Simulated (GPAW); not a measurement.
# A GW chain in GPAW: SnS (puckered monolayer (GeS type))

Aim: the G0W0 gap of SnS (puckered monolayer (GeS type)) on LDA, step by step.

Calculated with GPAW 26.7.0; LDA and many-body steps on it, plane waves.

**The experiments to reproduce.**

- Gap 1.95 eV: optical gap from PL emission peak; micro-photoluminescence, 543 nm excitation; 300 K; monolayer (liquid-exfoliated sheets drop-cast on SiO2) on SiO2 (“Liquid Phase Isolation of SnS Monolayers with Enhanced Optoelectronic Properties”, 2022, pmc:9951343).

Most raw output is cut from this account.

### 1. Set-up

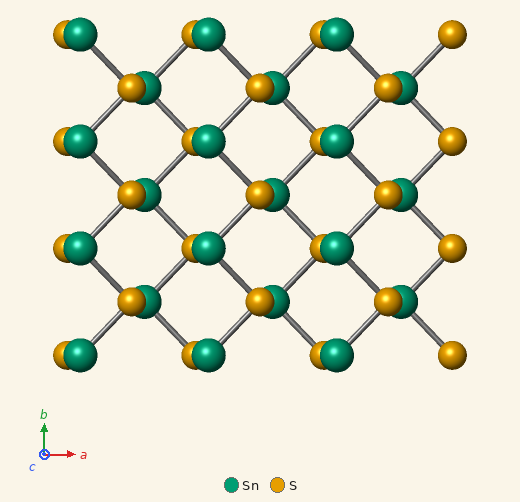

Start, viewed from above; tin teal, sulfur orange. 3×3×1 cells are drawn. Some periodic images of atoms are drawn too.

The cell holds 4 atoms: 2 Sn and 2 S. Its edges and angles: a = 4.371 Å, b = 3.642 Å, c = 13.400 Å, α = 90.0°, β = 90.0°, γ = 90.0°. Vacuum lies along c.

The start is a generated structure, not a measured one.

### 2. Relaxation

This step: GPAW 26.7.0; DFT, LDA, plane waves, PAW.

Gaps follow bond lengths, so the structure is brought to rest first.

Contents of run.py:

```python
import json
import numpy as np
from gpaw.mpi import world
from ase import Atoms
from ase.constraints import FixSymmetry
from ase.filters import FrechetCellFilter
from ase.optimize import BFGS
from gpaw import GPAW, PW, FermiDirac

atoms = Atoms(['Sn', 'S', 'Sn', 'S'],
    cell=[[4.3709538600, 0.0000000000, 0.0000000000],
      [0.0000000000, 3.6424615500, 0.0000000000],
      [0.0000000000, 0.0000000000, 13.4000000000]],
    scaled_positions=[[0.1000000000, 0.0000000000, 0.5906084963],
      [0.5000000000, 0.5000000000, 0.5761111368],
      [0.6000000000, 0.5000000000, 0.4093915037],
      [0.0000000000, 0.0000000000, 0.4238888632]],
    pbc=(True, True, False))
atoms.set_constraint(FixSymmetry(atoms))
atoms.calc = GPAW(mode=PW(550),
    xc='LDA',
    kpts={'size': (6, 8, 1), 'gamma': True},
    occupations=FermiDirac(0.02),
    convergence={'density': 1e-5},
    txt='relax.txt')
steps = []
opt = BFGS(FrechetCellFilter(atoms, mask=[1, 1, 0, 0, 0, 1]), logfile='bfgs.log')
opt.attach(lambda: steps.append([atoms.get_potential_energy(), atoms.cell[:], atoms.positions.copy(), atoms.get_forces()]))
converged = opt.run(fmax=0.03, steps=50)
res = {'converged': bool(converged), 'steps': steps, 'cell': atoms.cell[:], 'frac': atoms.get_scaled_positions()}

if world.rank == 0:
    with open('result.json', 'w') as f:
        json.dump(res, f, default=lambda x: x.tolist())
```

Run with:

```sh
$ mpirun -n 16 gpaw python run.py
```

Elapsed: 2.2 min, on 16 MPI ranks of Arm Neoverse V2, shared host; peak memory 4 GiB.

Step by step:

| step | energy less that of the first step (eV) | largest force (eV/Å) |
| --- | --- | --- |
| 1 | 0.0000 | 3.3983 |
| 2 | -0.4733 | 2.0836 |
| 3 | -0.8371 | 0.6638 |
| 4 | -0.8909 | 0.1908 |
| 5 | -0.8984 | 0.0959 |
| 6 | -0.9015 | 0.1243 |
| 7 | -0.9097 | 0.1642 |
| 8 | -0.9217 | 0.1733 |
| 9 | -0.9356 | 0.1462 |
| 10 | -0.9441 | 0.0415 |
| 11 | -0.9478 | 0.1075 |
| 12 | -0.9511 | 0.1420 |
| 13 | -0.9569 | 0.1860 |
| 14 | -0.9625 | 0.1850 |
| 15 | -0.9660 | 0.1557 |
| 16 | -0.9680 | 0.1478 |
| 17 | -0.9705 | 0.1445 |
| 18 | -0.9741 | 0.1521 |
| 19 | -0.9791 | 0.1360 |
| 20 | -0.9827 | 0.0670 |
| 21 | -0.9832 | 0.0160 |

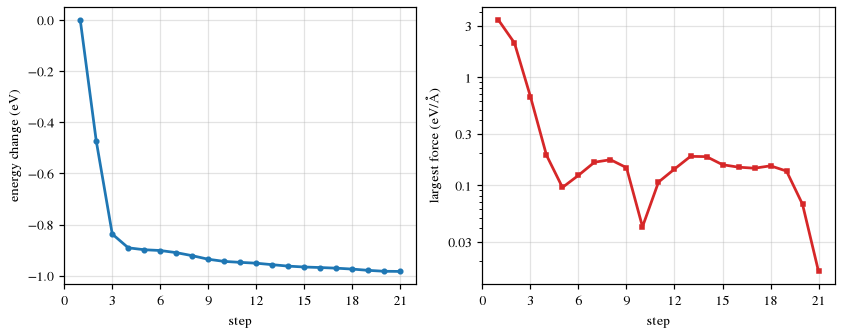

Energy and largest force along the relaxation.

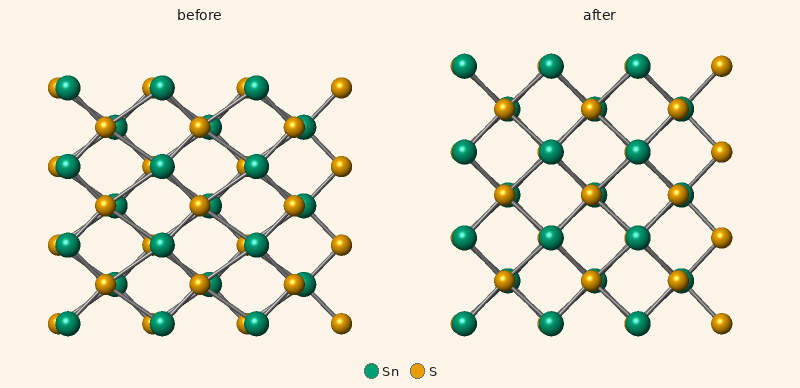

Before and after, at one scale.

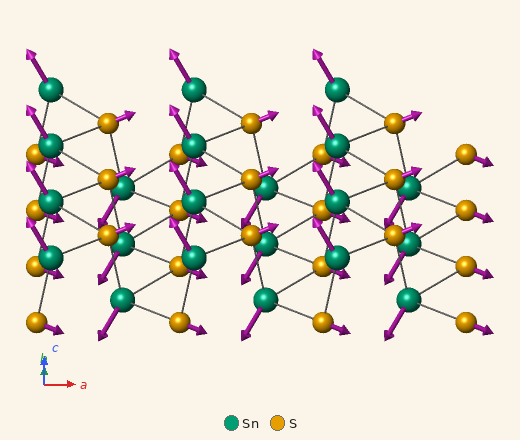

Displacements in the relaxation, exaggerated; the longest in the cell stands for 0.27 Å. 3×3×1 cells are drawn. Some periodic images of atoms are drawn too.

The atoms that moved most (Å):

| atom | dx | dy | dz | length |
| --- | --- | --- | --- | --- |
| Sn3 | -0.127 | 0.000 | -0.242 | 0.273 |
| Sn1 | -0.127 | 0.000 | 0.242 | 0.273 |
| S2 | 0.127 | 0.000 | 0.058 | 0.139 |
| S4 | 0.127 | 0.000 | -0.058 | 0.139 |

The relaxed structure:

```xyz
4
Lattice="4.0238 0.0000 0.0000 0.0000 3.9775 0.0000 0.0000 0.0000 13.4000" Properties=species:S:1:pos:R:3
Sn    0.2758    0.0000    8.1564
S     2.1385    1.9887    7.7783
Sn    2.2877    1.9887    5.2436
S     0.1265    0.0000    5.6217
```

### 3. Ground state

The ground-state density comes first.

Contents of run.py:

```python
import json
import numpy as np
from gpaw.mpi import world
from ase import Atoms
from gpaw import GPAW, PW, FermiDirac

atoms = Atoms(['Sn', 'S', 'Sn', 'S'],
    cell=[[4.0238411343, 0.0000000000, 0.0000000000],
      [0.0000000000, 3.9774756186, 0.0000000000],
      [0.0000000000, 0.0000000000, 13.4000000000]],
    scaled_positions=[[0.0685467849, 0.0000000000, 0.6086847123],
      [0.5314451279, 0.5000000000, 0.5804681224],
      [0.5685467849, 0.5000000000, 0.3913152877],
      [0.0314451279, 0.0000000000, 0.4195318776]],
    pbc=(True, True, False))
calc = GPAW(mode=PW(450),
    xc='LDA',
    kpts={'size': (8, 8, 1), 'gamma': True},
    occupations=FermiDirac(0.001),
    nbands=-8,
    convergence={'density': 1e-6, 'bands': -3},
    maxiter=100,
    txt='gs.txt')
atoms.calc = calc
res = {'energy': atoms.get_potential_energy()}
kpts = calc.get_ibz_k_points()
res['kpts'] = kpts
res['eigenvalues'] = [calc.get_eigenvalues(kpt=k) for k in range(len(kpts))]
res['n_electrons'] = calc.get_number_of_electrons()
calc.write('gs.gpw')

if world.rank == 0:
    with open('result.json', 'w') as f:
        json.dump(res, f, default=lambda x: x.tolist())
```

Run with:

```sh
$ mpirun -n 16 gpaw python run.py
```

It took 7.4 s on 16 MPI ranks; peak memory 3 GiB.

Numbers from this step:

- total energy: -20.10 eV
- gap: 1.167 eV
- k of the valence top: 0.375, 0, 0
- k of the conduction bottom: 0, 0, 0
- least direct gap: 1.228 eV

The gap is indirect, with the least direct gap 0.06 eV higher.

### 4. Bands along the symmetry lines

Levels along a band path, at the cheap level, show where the edges lie and whether the meshes to come will hold them.

Contents of run.py:

```python
import json
import numpy as np
from gpaw.mpi import world
from gpaw import GPAW

path = [[0.000000, 0.000000, 0.000000],
    [0.062500, 0.000000, 0.000000],
    [0.125000, 0.000000, 0.000000],
    [0.187500, 0.000000, 0.000000],
    [0.250000, 0.000000, 0.000000],
    [0.312500, 0.000000, 0.000000],
    [0.375000, 0.000000, 0.000000],
    [0.437500, 0.000000, 0.000000],
    [0.500000, 0.000000, 0.000000],
    [0.500000, 0.062500, 0.000000],
    [0.500000, 0.125000, 0.000000],
    [0.500000, 0.187500, 0.000000],
    [0.500000, 0.250000, 0.000000],
    [0.500000, 0.312500, 0.000000],
    [0.500000, 0.375000, 0.000000],
    [0.500000, 0.437500, 0.000000],
    [0.500000, 0.500000, 0.000000],
    [0.437500, 0.500000, 0.000000],
    [0.375000, 0.500000, 0.000000],
    [0.312500, 0.500000, 0.000000],
    [0.250000, 0.500000, 0.000000],
    [0.187500, 0.500000, 0.000000],
    [0.125000, 0.500000, 0.000000],
    [0.062500, 0.500000, 0.000000],
    [0.000000, 0.500000, 0.000000],
    [0.000000, 0.437500, 0.000000],
    [0.000000, 0.375000, 0.000000],
    [0.000000, 0.312500, 0.000000],
    [0.000000, 0.250000, 0.000000],
    [0.000000, 0.187500, 0.000000],
    [0.000000, 0.125000, 0.000000],
    [0.000000, 0.062500, 0.000000],
    [0.000000, 0.000000, 0.000000]]
calc = GPAW('gs.gpw').fixed_density(kpts=path,
    symmetry='off',
    nbands=30,
    convergence={'bands': 26},
    txt='bands.txt')
res = {}
kpts = calc.get_ibz_k_points()
res['kpts'] = kpts
res['eigenvalues'] = [calc.get_eigenvalues(kpt=k) for k in range(len(kpts))]
res['n_electrons'] = calc.get_number_of_electrons()

if world.rank == 0:
    with open('result.json', 'w') as f:
        json.dump(res, f, default=lambda x: x.tolist())
```

Run with:

```sh
$ mpirun -n 16 gpaw python run.py
```

The job ended after 8.5 s (16 MPI ranks; peak memory 2.8 GiB; 2.1 min of CPU time).

Numbers from this step:

* gap: 1.167 eV
* k of the valence top: 0.375, 0, 0
* k of the conduction bottom: 0, 0, 0
* least direct gap: 1.228 eV

The gap is 1.167 eV, as in the run before at this level.

Electronic bands along the path, in eV, zero at the top of the highest filled band:

```csv
point,band 17,band 18,band 19,band 20,band 21,band 22,band 23,band 24
Γ,-3.53,-2.03,-2.02,-0.06,1.17,3.49,3.52,4.57
X,-1.98,-1.98,-0.49,-0.49,1.83,1.83,2.57,2.57
S,-3.74,-3.74,-1.85,-1.85,3.69,3.69,4.39,4.39
Y,-1.99,-1.99,-0.55,-0.55,1.77,1.77,2.50,2.50
Γ,-3.53,-2.03,-2.02,-0.06,1.17,3.49,3.52,4.57
```

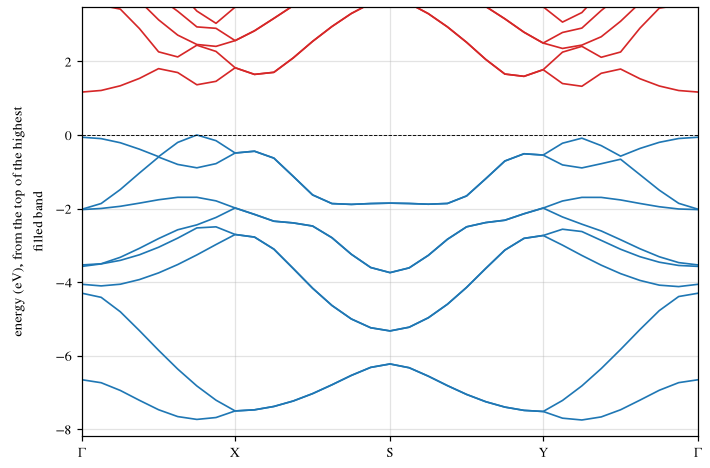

Electronic bands along the path; lines of filled and empty bands in two colours.

### 5. Empty states on the mesh, 8×8×1 mesh, 358 bands

The sums over transitions need many empty states on a uniform mesh; this step solves for them.

Contents of run.py:

```python
import json
import numpy as np
from gpaw.mpi import world
from gpaw import GPAW

calc = GPAW('gs.gpw').fixed_density(kpts={'size': (8, 8, 1), 'gamma': True},
    parallel={'domain': 1, 'band': 1},
    txt='nscf.txt')
calc.diagonalize_full_hamiltonian(nbands=358)
calc.write('full.gpw', mode='all')
res = {}
kpts = calc.get_ibz_k_points()
res['kpts'] = kpts
res['eigenvalues'] = [calc.get_eigenvalues(kpt=k) for k in range(len(kpts))]
res['n_electrons'] = calc.get_number_of_electrons()

if world.rank == 0:
    with open('result.json', 'w') as f:
        json.dump(res, f, default=lambda x: x.tolist())
```

Run with:

```sh
$ mpirun -n 16 gpaw python run.py
```

Run time: 3.7 min. Hardware: 16 MPI ranks; peak memory 25 GiB.

This step gave:

```
gap                                                           : 1.167 eV
k of the valence top                                          : 0.375, 0, 0
k of the conduction bottom                                    : 0, 0, 0
least direct gap                                              : 1.228 eV
k points computed                                             : 25
lowest point of the top converged band, above the valence top : 75.0769 eV
```

On this mesh the gap is 1.167 eV.

### 6. Screening and self-energy, 8×8×1 mesh, 161 bands, screening to 48 eV

Now the one-shot GW correction: screening in the RPA, then the self-energy of the levels asked for.

This step: G0W0 on LDA, plane waves, PAW.

Contents of run.py:

```python
import json
import numpy as np
from gpaw.mpi import world
from gpaw.response.g0w0 import G0W0

gw = G0W0('full.gpw',
    filename='gw',
    kpts=[0, 15],
    bands=(18, 22),
    ecut=48,
    nbands=161,
    truncation='2D',
    integrate_gamma='sphere',
    q0_correction=True,
    frequencies={'type': 'nonlinear', 'domega0': 0.15, 'omega2': 15.0},
    eta=0.1,
    nblocksmax=True)
gw.calculate()
res = {mode: {k: v for k, v in r.items() if k != 'sigma_eskwn'}
       for mode, r in gw.all_results.items()}

if world.rank == 0:
    with open('result.json', 'w') as f:
        json.dump(res, f, default=lambda x: x.tolist())
```

Run with:

```sh
$ mpirun -n 16 gpaw python run.py
```

Run time: 3 min. Hardware: 16 MPI ranks; peak memory 7.3 GiB; 39 min of CPU time.

Numbers from this step:

```
G0W0 gap on the points computed              : 1.785 eV
least direct G0W0 gap on the computed points : 2.000 eV
Z at the valence top                         : 0.7345
Z at the conduction bottom                   : 0.7547
starting gap on the mesh                     : 1.167 eV
k of the valence top                         : 0.375, 0, 0
k of the conduction bottom                   : 0, 0, 0
```

The gap on the mesh goes from 1.17 eV to 1.79 eV, a correction of +0.62 eV.

Limits: finite bands, cutoff and mesh; no spin-orbit coupling. v1 is the top filled band, c1 the lowest empty one. The levels before and after the correction (eV, zero at the valence-band top of each column):

```csv
,conduction bottom,valence top
Kohn-Sham,1.17,0.00
G0W0,1.79,0.00
```

|  | level | energy (eV) |
| --- | --- | --- |
| Kohn-Sham | Γ v2 | -2.019 |
| Kohn-Sham | Γ v1 | -0.061 |
| Kohn-Sham | Γ c1 | 1.167 |
| Kohn-Sham | Γ c2 | 3.487 |
| Kohn-Sham | (0.375 0 0) v2 | -0.893 |
| Kohn-Sham | (0.375 0 0) v1 | 0.000 |
| Kohn-Sham | (0.375 0 0) c1 | 1.365 |
| Kohn-Sham | (0.375 0 0) c2 | 2.441 |
| G0W0 | Γ v2 | -2.241 |
| G0W0 | Γ v1 | -0.214 |
| G0W0 | Γ c1 | 1.785 |
| G0W0 | Γ c2 | 4.068 |
| G0W0 | (0.375 0 0) v2 | -1.071 |
| G0W0 | (0.375 0 0) v1 | 0.000 |
| G0W0 | (0.375 0 0) c1 | 2.113 |
| G0W0 | (0.375 0 0) c2 | 3.163 |

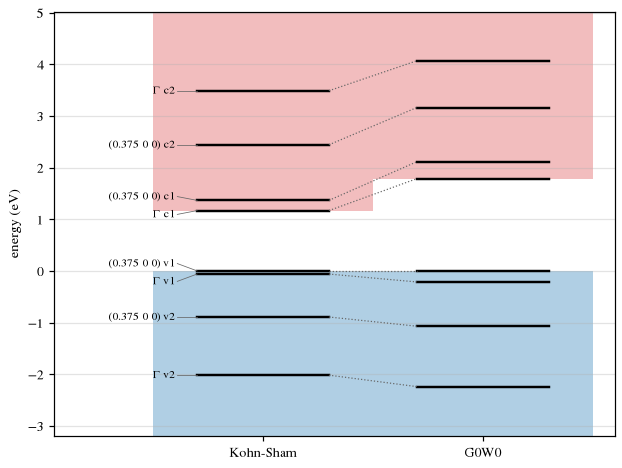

Levels before and after the correction. Shaded: valence and conduction bands.

### 7. Where the time went

Times are wall times on 16 MPI ranks of Arm Neoverse V2, shared host, good to a factor of about two.

```
                          step     time  share  memory (GiB)
                    relaxation  2.2 min   24 %           4.0
                  ground state    7.4 s    1 %           3.0
bands along the symmetry lines    8.5 s    2 %           2.8
      empty states on the mesh  3.7 min   40 %            25
     screening and self-energy    3 min   33 %           7.3
```

### 8. Outcome

* LDA gap: 1.17 eV, indirect
* G0W0 gap on the mesh: 1.79 eV
* GW settings: 8×8×1 mesh, 161 bands, screening to 48 eV, full frequency, Hilbert transform
* known limits: not at the basis limit; no spin-orbit coupling

**Reading.** G0W0 moves the gap on the mesh from 1.17 eV to 1.79 eV (+0.62 eV), with Z of 0.73 and 0.75 at the edges. Only 2 of the mesh's irreducible points were corrected, so a valley elsewhere could overtake. Against experiment, by G0W0@LDA: the direct gap of 2.00 eV lies +0.05 eV from the measured 1.95 eV (exciton, 300 K, on SiO2, 2022). An exciton line or allowed optical edge lies below the quasiparticle gap by the binding energy; a forbidden edge can push the onset above it. The computed sheet is free-standing; a substrate or cover screens it further and lowers both gap and binding, while the exciton line moves little. The calculation has static nuclei and no excitons; a measured gap holds zero-point and thermal motion, which mostly lowers it. Bands and cutoff are finite, so the gap is not at the basis limit. The miss can reach some tenths of an eV and take either sign; the mesh is an error of its own. These stock PAW sets were not made for GW. In the G0W0 run levels were corrected at 2 k points alone, so a gap called «on the mesh» is the least over those, and an edge elsewhere would be missed. The many-body steps are scalar-relativistic: spin-orbit coupling is not in them.

[Paths, hosts, dates, memory and timing lines, banners, echoed tables and standing remarks are left out of the program output.]

[Logs are printed without paths, hosts, clocks, repeated set-up lines and the standing remarks that a program may print on its own settings, such as how far it seeks lower states.]

[Runs of the session that timed out or met a known fault of the program may be left out.]

[Hosts, paths, dates, database ids (printed as entryN), source tags and the programs' standing remarks are cut or masked in the printed files.]
